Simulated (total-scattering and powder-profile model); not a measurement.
# Thermal motion in the pair distribution function of Li₂O

Li₂O, cubic, space group Fm3̄m (No. 225); a = 4.610 Å. G(r) was computed for X-rays from the same positions with three strengths of thermal motion, and cut at Q = 24 Å⁻¹.

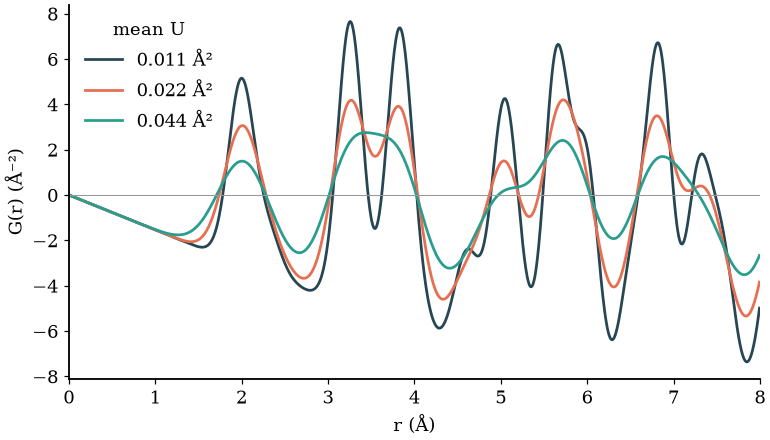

The highest peak shown, at 3.26 Å, sinks from 7.6 to 2.7 Å⁻² as the mean square displacement of the atoms (along one direction) goes from 0.011 to 0.044 Å². A pair's distance spreads by the displacements of both atoms, so its peak has the variance Uᵢ + Uⱼ; the number of pairs, and with it the area, stays. In this model the atoms move independently. Real neighbours move partly together, which keeps the first peaks sharper.
